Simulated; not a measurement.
# V_Br in CsBr by PBEsol and r²SCAN

A Br vacancy (V_Br) in CsBr (Pm3̄m), in a supercell of 54 atoms, run with PBEsol and with r²SCAN, both on PBEsol geometries, the first with 2 × 2 × 2 k-points, the second with 1 × 1 × 1 k-points. Chemical potentials are those of the pure elements in each functional. For Br this is the Br-rich limit, where the defect costs the most; other conditions shift all charge states alike. Each panel has its own valence edge at zero. The table lists the levels that lie inside the gap in both.

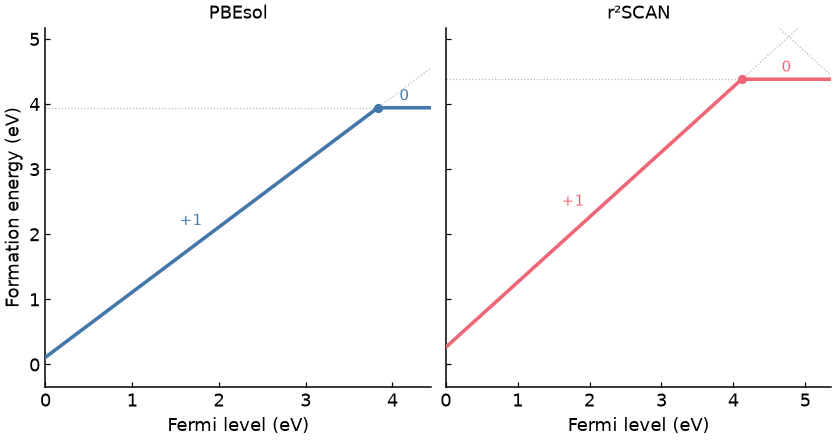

| level above the valence edge (eV) | PBEsol | r²SCAN |
| --- | --- | --- |
| ε(+1/0) | 3.83 | 4.12 |
| gap | 4.45 | 5.36 |

The gap opens from 4.45 eV in PBEsol to 5.36 eV in r²SCAN. Through the gap the lowest state goes +1 → 0 in both. ε(+1/0) moves up by 0.29 eV, counted from each one's valence edge. Under these conditions the neutral defect costs 3.94 eV in PBEsol and 4.38 eV in r²SCAN. The k-points differ too, so differences of a tenth of an eV needn't come from the functional. Charge states from +1 to −1 were run. Charges whose carriers would sit in a band of the host aren't drawn. Dotted lines continue the other charge states.

Values given without a source come from calculations.

Measured cost of this study's runs, whether or not they are used above, all on 4 threads of Arm Neoverse V2, shared host:

| run | level | formula | atoms | charge | k-mesh | cutoff | runs | wall time |
| --- | --- | --- | --- | --- | --- | --- | --- | --- |
| relaxation of atoms | PBEsol | Cs27Br26 | 53 | -1 to +1 | 1×1×1 | 420 eV | 2 | 70 to 81 s each |
| relaxation of atoms | PBEsol, spin-polarised | Cs27Br26 | 53 | -1 to 0 | 1×1×1 | 420 eV | 2 | 2.5 to 3.5 min each |
| SCF and bands | PBEsol | CsBr | 2 | 0 | 3×3×3 to 6×6×6 | 420 eV | 2 | 0.98 to 1.2 s each |
| SCF, from a saved state | PBEsol | Cs27Br26 | 53 | -1 to +1 | 2×2×2 | 420 eV | 2 | 2.4 to 2.7 min each |
| SCF, from a saved state | PBEsol, spin-polarised | Cs27Br26 | 53 | 0 | 2×2×2 | 420 eV | 3 | 5.4 to 6.6 min each |
| SCF and fields at the nuclei, from a saved state | PBEsol, spin-polarised | Cs27Br26 | 53 | -1 to 0 | 2×2×2 | 420 eV | 2 | 6.2 to 7.1 min each |
| place-levels (post-processing) | PBEsol | Cs27Br26 | 53 | 0 | – | – | 1 | 0.38 s |
| SCF | r2SCAN | Cs27Br26 | 53 | -1 to +1 | 1×1×1 | 500 eV | 2 | 84 to 85 s each |
| SCF and fields at the nuclei | r2SCAN, spin-polarised | Cs27Br26 | 53 | -1 to 0 | 1×1×1 | 500 eV | 2 | 3.6 to 5.3 min each |
| SCF and bands | r2SCAN | CsBr | 2 | 0 | 3×3×3 | 500 eV | 1 | 2.6 s |
| place-levels (post-processing) | r2SCAN | Cs27Br26 | 53 | 0 | – | – | 1 | 0.2 s |

Each time is that of one step. Some steps read the files of earlier runs, which need not all be listed here.
